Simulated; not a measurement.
# Pd3F: geometry relaxation (part 1 of 2)

System: Pd3F (slab, 4 atoms in the cell).
Method: DFT LDA, scalar-relativistic, plane waves, PAW, no spin polarisation.

The structure derives from an entry of the Crystallography Open Database. The input holds or restrains some coordinates. Forces given for the steps count only the free coordinates.

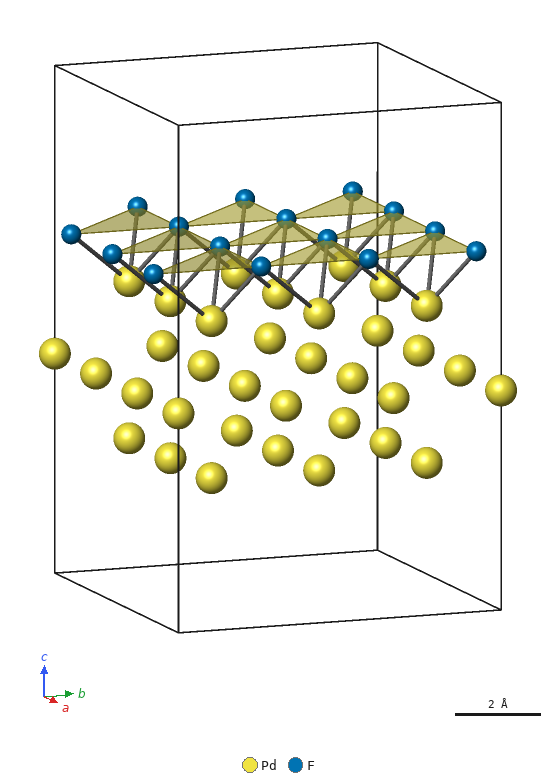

**Figure 1.** The input geometry (polyhedral view of the 3 × 3 repeat of the cell, with the vacuum cut short, seen slightly off an axis; polyhedra are completed across the faces of the cell). An atom can appear more than once, as a periodic image.

## The input
```yaml
crystal:
  lattice:
    - [2.7147214799, 0.0, 0.0]
    - [0.0, 2.7147214799, 0.0]
    - [0.0, 0.0, 19.2663753726]
  atoms:
    - { symbol: Pd, position: [0.5, 0.5, 0.2076155957] }
    - { symbol: Pd, position: [0.0, 0.0, 0.3053624725] }
    - { symbol: Pd, position: [0.5, 0.5, 0.4031051624] }
    - { symbol: F, position: [0.8333333333, 0.8333333333, 0.4761727828] }
basis:
  ecutwfc: 420
kpoints:
  mp_grid: { grid: [10, 10, 1] }
hamiltonian:
  xc: lda
scf:
  occupations: { method: gaussian, width: 0.1 }
output:
  forces: true
  eigenvalues: true
relax:
  adjacent_minimum: "off"
  f_tol: 0.025
  max_steps: 16
  constraints: [{ sites: [0, 1, 2] }, { sites: [3], fix: xy }]
efield:
  axis: 3
  dipole_correction: true
  ramp_width: 0.04
```

Run as:
```bash
dft run input.yaml --threads 1 --pin off --max-ram 3072MiB --backend cpu --events-out ev --progress --plain --runs-dir out
```

## The program's output
```
Engine: dft, x86_64-unknown-linux-gnu
Pseudopotentials: kind: paw
Pseudopotential: Pd, paw, valence charge 18, recommended cutoff 420 eV (normal), Pd.paw
Pseudopotential: F, paw, valence charge 7, recommended cutoff 420 eV (normal), F.paw
Functional definition: SPW92
  exchange = slater_x
  correlation = pw_c
Crystal: 4 atoms, lattice volume = 141.988 Å³
Basis set: ecut = 420 eV, 2853 PW (Γ)
Bands: 37, of which v1, the nominal top of the filled ones, is band 31 counted from 1 (30 counted from 0)
Symmetry: 2 space group operations
Space group: Cm (ITA 8), of the structure as read, at distance tolerance 5.2e-5 Å
k-points: 31 of 100 (time reversal used)
Non-local potential: Pd, projectors of the file, l = 0: 2, l = 1: 2, l = 2: 2, l = 3: 1
Non-local potential: F, projectors of the file, l = 0: 2, l = 1: 2, l = 2: 1
PAW form: soft (Blöchl's): semilocal exchange-correlation on the pseudo side does not see the compensation charge
PAW frozen core: Pd, regenerated for the run's functional, and the local potential with it (the file was generated under x = pbe(κ = 0.804, μ = 0.2195149727645171), c = pbe(β = 0.06672455060314922))
PAW frozen core: F, regenerated for the run's functional, and the local potential with it (the file was generated under x = pbe(κ = 0.804, μ = 0.2195149727645171), c = pbe(β = 0.06672455060314922))
PAW one-centre angular grid: Pd, 590 points (default); XC on 64 Gauss nodes
PAW one-centre angular grid: F, 110 points (default); XC on 64 Gauss nodes
Initial density: superposition of atomic densities (neutral atoms: chi_scale 0, normalization atom), corrected by the library's trained network
Initial wavefunctions: pseudopotential atomic-orbital guess
Functional: x = slater, c = lda
SCF iter   1: F=—  HF=-21324.484595 eV  |F-HF|=—  |Δ(HF+E_count)|=         —  Δρ=1.14e-2  dr2=2.68e-1  ethr=1.77e-3  p=-0.118 e·Å  D=-1.50e-1 V/Å  ΔV_dip=2.90 eV  dr2_dipole=7.35e-3  V_vac-E_F(+/−)=7.99/5.10 eV  ⟨swp⟩=9.5  Hψ=6100  notcnv=0
efield: sawtooth ramp at fractional position 0.8219 (placed from the atoms, in the widest stretch of the axis that holds none; the zero of the levels goes with the place), width 0.0400; the density the first Hamiltonian is built on has a dipole p = -0.118 e·Å; the dipole correction subtracts the counter field D = -1.50e-1 V/Å, which shifts the + side's vacuum level by +2.90 eV against the − side's; the planar-averaged density in the ramp window peaks in size at 3.3e-5 e/Å³
preconditioner: auto → LDOS  [metal: Δε(μ)=0.004 eV  Ē_g=8.961 eV  σ=0.100 eV  W_gap=0.02  n_scr=26 (ndim 8)  ℏωp=19.0 eV  f_vac=0.597  D(μ)=6.79/eV (n_scr^D=62)  β→1.0]
SCF iter   2: F=—  HF=-21324.468550 eV  |F-HF|=—  |Δ(HF+E_count)|=   1.60e-2  Δρ=9.50e-3  dr2=1.10e-1  ethr=4.39e-4  p=-0.120 e·Å  D=-1.53e-1 V/Å  ΔV_dip=2.95 eV  dr2_dipole=6.73e-3  V_vac-E_F(+/−)=8.59/5.64 eV  ⟨swp⟩=3.6  Hψ=2994  notcnv=0  defer=38
SCF iter   3: F=—  HF=-21324.443763 eV  |F-HF|=—  |Δ(HF+E_count)|=   2.48e-2  Δρ=2.73e-3  dr2=2.38e-2  ethr=1.81e-4  p=-0.122 e·Å  D=-1.55e-1 V/Å  ΔV_dip=2.98 eV  dr2_dipole=1.19e-3  V_vac-E_F(+/−)=8.43/5.45 eV  ⟨swp⟩=2.7  Hψ=2349  notcnv=0  defer=38
SCF iter   4: F=—  HF=-21324.442165 eV  |F-HF|=—  |Δ(HF+E_count)|=   1.60e-3  Δρ=1.34e-3  dr2=5.41e-3  ethr=3.90e-5  p=-0.120 e·Å  D=-1.52e-1 V/Å  ΔV_dip=2.94 eV  dr2_dipole=1.22e-4  V_vac-E_F(+/−)=8.44/5.50 eV  ⟨swp⟩=2.5  Hψ=1685  notcnv=0  defer=38
SCF iter   5: F=—  HF=-21324.441698 eV  |F-HF|=—  |Δ(HF+E_count)|=   4.67e-4  Δρ=7.31e-4  dr2=1.13e-3  ethr=8.86e-6  p=-0.119 e·Å  D=-1.52e-1 V/Å  ΔV_dip=2.93 eV  dr2_dipole=1.93e-5  V_vac-E_F(+/−)=8.47/5.53 eV  ⟨swp⟩=2.3  Hψ=1676  notcnv=0  defer=38
SCF iter   6: F=—  HF=-21324.441727 eV  |F-HF|=—  |Δ(HF+E_count)|=   2.87e-5  Δρ=3.60e-4  dr2=3.38e-4  ethr=1.84e-6  p=-0.119 e·Å  D=-1.52e-1 V/Å  ΔV_dip=2.93 eV  dr2_dipole=6.36e-6  V_vac-E_F(+/−)=8.46/5.53 eV  ⟨swp⟩=1.8  Hψ=1312  notcnv=0  defer=38
SCF iter   7: F=—  HF=-21324.441743 eV  |F-HF|=—  |Δ(HF+E_count)|=   1.58e-5  Δρ=1.70e-4  dr2=9.02e-5  ethr=5.53e-7  p=-0.119 e·Å  D=-1.52e-1 V/Å  ΔV_dip=2.92 eV  dr2_dipole=7.73e-6  V_vac-E_F(+/−)=8.45/5.53 eV  ⟨swp⟩=1.5  Hψ=1290  notcnv=0  defer=38
SCF iter   8: F=-21324.441738 eV  HF=-21324.441751 eV  |F-HF|=1.36e-5  |Δ(HF+E_count)|=   8.49e-6  Δρ=4.99e-5  dr2=1.37e-5  ethr=2.56e-8  p=-0.119 e·Å  D=-1.52e-1 V/Å  ΔV_dip=2.92 eV  dr2_dipole=2.88e-6  V_vac-E_F(+/−)=8.45/5.53 eV  ⟨swp⟩=12.5  Hψ=6280  notcnv=0
SCF 1 converged in 8 iterations: F = -21324.441738 eV  dr2 = 1.37e-5
  greatest PAW one-centre occupation: 0.998 electrons in one spin orbital (limit 2), on the Pd atom at site 0 (counted from 0), in its partial waves of l = 0
relax step   1: F+E_penalty+E_count = -21324.44173769 eV  Δ(F+E_penalty+E_count) = +0.000e0 eV  max|allowed force component| = 5.397e-1 eV/Å  Δτ_max = 0.0000 Å  (8 SCF iters, dr2 threshold 1.56e-5 eV, accepted)
Initial density: handed on by an earlier stage of this run
Initial wavefunctions: those handed on with the density
iter 1 solved again at ethr=7.43e-5 eV; its pass at ethr=3.10e-3 eV (dr2=4.53e-2 eV) is discarded
SCF iter   1: F=—  HF=-21324.453722 eV  |F-HF|=—  |Δ(HF+E_count)|=         —  Δρ=3.50e-3  dr2=4.60e-2  ethr=7.43e-5  p=-0.119 e·Å  D=-1.52e-1 V/Å  ΔV_dip=2.92 eV  dr2_dipole=1.71e-2  V_vac-E_F(+/−)=8.46/5.54 eV  ⟨swp⟩=1.2  Hψ=3306  notcnv=0  defer=39
efield: sawtooth ramp at fractional position 0.8219 (handed on by an earlier solve), width 0.0400; the density the first Hamiltonian is built on has a dipole p = -0.119 e·Å; the dipole correction subtracts the counter field D = -1.52e-1 V/Å, which shifts the + side's vacuum level by +2.92 eV against the − side's; the planar-averaged density in the ramp window peaks in size at 2.8e-6 e/Å³
preconditioner: auto → LDOS  [metal: Δε(μ)=0.016 eV  Ē_g=9.041 eV  σ=0.100 eV  W_gap=0.09  n_scr=26 (ndim 8)  ℏωp=19.0 eV  f_vac=0.595  D(μ)=7.08/eV (n_scr^D=62)  β→1.0]
SCF iter   2: F=—  HF=-21324.451909 eV  |F-HF|=—  |Δ(HF+E_count)|=   1.81e-3  Δρ=1.76e-3  dr2=2.51e-3  ethr=7.43e-5  p=-0.127 e·Å  D=-1.61e-1 V/Å  ΔV_dip=3.11 eV  dr2_dipole=2.57e-4  V_vac-E_F(+/−)=8.63/5.52 eV  ⟨swp⟩=2.0  Hψ=1470  notcnv=0  defer=39
SCF iter   3: F=—  HF=-21324.451602 eV  |F-HF|=—  |Δ(HF+E_count)|=   3.07e-4  Δρ=7.13e-4  dr2=1.55e-3  ethr=4.12e-6  p=-0.125 e·Å  D=-1.59e-1 V/Å  ΔV_dip=3.06 eV  dr2_dipole=4.87e-4  V_vac-E_F(+/−)=8.59/5.52 eV  ⟨swp⟩=2.1  Hψ=1912  notcnv=0  defer=39
SCF iter   4: F=—  HF=-21324.451494 eV  |F-HF|=—  |Δ(HF+E_count)|=   1.08e-4  Δρ=1.86e-4  dr2=7.76e-5  ethr=2.54e-6  p=-0.126 e·Å  D=-1.61e-1 V/Å  ΔV_dip=3.09 eV  dr2_dipole=1.90e-6  V_vac-E_F(+/−)=8.62/5.52 eV  ⟨swp⟩=1.4  Hψ=1217  notcnv=0  defer=39
SCF iter   5: F=—  HF=-21324.451510 eV  |F-HF|=—  |Δ(HF+E_count)|=   1.66e-5  Δρ=1.11e-4  dr2=3.17e-5  ethr=2.98e-8  p=-0.126 e·Å  D=-1.61e-1 V/Å  ΔV_dip=3.10 eV  dr2_dipole=1.05e-6  V_vac-E_F(+/−)=8.62/5.52 eV  ⟨swp⟩=13.5  Hψ=5762  notcnv=0
SCF iter   6: F=-21324.451499 eV  HF=-21324.451512 eV  |F-HF|=1.33e-5  |Δ(HF+E_count)|=   2.32e-6  Δρ=6.10e-5  dr2=1.54e-5  ethr=2.98e-8  p=-0.126 e·Å  D=-1.61e-1 V/Å  ΔV_dip=3.10 eV  dr2_dipole=4.30e-7  V_vac-E_F(+/−)=8.62/5.52 eV  ⟨swp⟩=8.1  Hψ=4996  notcnv=0
SCF 2 converged in 6 iterations: F = -21324.451499 eV  dr2 = 1.54e-5
relax step   2: F+E_penalty+E_count = -21324.45149913 eV  Δ(F+E_penalty+E_count) = -9.761e-3 eV  max|allowed force component| = 1.561e-1 eV/Å  Δτ_max = 0.0283 Å  (6 SCF iters, dr2 threshold 1.82e-5 eV, accepted)
SCF iter   1: F=—  HF=-21324.452830 eV  |F-HF|=—  |Δ(HF+E_count)|=         —  Δρ=1.45e-3  dr2=7.61e-3  ethr=1.33e-4  p=-0.126 e·Å  D=-1.61e-1 V/Å  ΔV_dip=3.10 eV  dr2_dipole=2.83e-3  V_vac-E_F(+/−)=8.63/5.53 eV  ⟨swp⟩=2.0  Hψ=2042  notcnv=0  defer=38
efield: sawtooth ramp at fractional position 0.8219 (handed on by an earlier solve), width 0.0400; the density the first Hamiltonian is built on has a dipole p = -0.126 e·Å; the dipole correction subtracts the counter field D = -1.61e-1 V/Å, which shifts the + side's vacuum level by +3.10 eV against the − side's; the planar-averaged density in the ramp window peaks in size at 2.9e-6 e/Å³
preconditioner: auto → LDOS  [metal: Δε(μ)=0.013 eV  Ē_g=9.017 eV  σ=0.100 eV  W_gap=0.07  n_scr=26 (ndim 8)  ℏωp=19.0 eV  f_vac=0.595  D(μ)=7.11/eV (n_scr^D=62)  β→1.0]
SCF iter   2: F=—  HF=-21324.452503 eV  |F-HF|=—  |Δ(HF+E_count)|=   3.26e-4  Δρ=7.79e-4  dr2=4.61e-4  ethr=1.25e-5  p=-0.129 e·Å  D=-1.65e-1 V/Å  ΔV_dip=3.18 eV  dr2_dipole=4.39e-5  V_vac-E_F(+/−)=8.70/5.52 eV  ⟨swp⟩=1.8  Hψ=1602  notcnv=0  defer=38
SCF iter   3: F=—  HF=-21324.452458 eV  |F-HF|=—  |Δ(HF+E_count)|=   4.55e-5  Δρ=2.86e-4  dr2=3.08e-4  ethr=7.56e-7  p=-0.129 e·Å  D=-1.64e-1 V/Å  ΔV_dip=3.16 eV  dr2_dipole=8.49e-5  V_vac-E_F(+/−)=8.68/5.52 eV  ⟨swp⟩=2.3  Hψ=2025  notcnv=0  defer=38
SCF iter   4: F=—  HF=-21324.452440 eV  |F-HF|=—  |Δ(HF+E_count)|=   1.76e-5  Δρ=1.06e-4  dr2=1.69e-5  ethr=5.05e-7  p=-0.129 e·Å  D=-1.65e-1 V/Å  ΔV_dip=3.17 eV  dr2_dipole=5.32e-7  V_vac-E_F(+/−)=8.69/5.52 eV  ⟨swp⟩=2.2  Hψ=1628  notcnv=0  defer=38
SCF iter   5: F=—  HF=-21324.452444 eV  |F-HF|=—  |Δ(HF+E_count)|=   3.71e-6  Δρ=4.83e-5  dr2=1.07e-5  ethr=2.78e-8  p=-0.129 e·Å  D=-1.65e-1 V/Å  ΔV_dip=3.17 eV  dr2_dipole=2.50e-7  V_vac-E_F(+/−)=8.69/5.52 eV  ⟨swp⟩=2.1  Hψ=1690  notcnv=0  defer=38
SCF iter   6: F=—  HF=-21324.452444 eV  |F-HF|=—  |Δ(HF+E_count)|=   6.10e-7  Δρ=3.75e-5  dr2=4.13e-6  ethr=1.75e-8  p=-0.129 e·Å  D=-1.65e-1 V/Å  ΔV_dip=3.17 eV  dr2_dipole=8.71e-8  V_vac-E_F(+/−)=8.69/5.52 eV  ⟨swp⟩=2.0  Hψ=1480  notcnv=0  defer=38
SCF iter   7: F=-21324.452444 eV  HF=-21324.452445 eV  |F-HF|=8.56e-7  |Δ(HF+E_count)|=   3.49e-7  Δρ=1.66e-5  dr2=1.06e-6  ethr=2.50e-9  p=-0.129 e·Å  D=-1.65e-1 V/Å  ΔV_dip=3.17 eV  dr2_dipole=5.72e-8  V_vac-E_F(+/−)=8.70/5.52 eV  ⟨swp⟩=11.1  Hψ=5296  notcnv=0
SCF 3 converged in 7 iterations: F = -21324.452444 eV  dr2 = 1.06e-6
relax step   3: F+E_penalty+E_count = -21324.45244376 eV  Δ(F+E_penalty+E_count) = -9.446e-4 eV  max|allowed force component| = 2.608e-3 eV/Å  Δτ_max = 0.0119 Å  (7 SCF iters, dr2 threshold 1.52e-6 eV, accepted)
iter 1 solved again at ethr=1.74e-9 eV; its pass at ethr=3.10e-3 eV (dr2=1.06e-6 eV) is discarded
```

The LDA relaxation behind this (4 atoms in its input) took 39 s (wall time) on one thread of Intel Xeon Platinum 8488C (Sapphire Rapids), with a peak memory of 0.47 GiB. The host was shared with other jobs. The program was a development build.
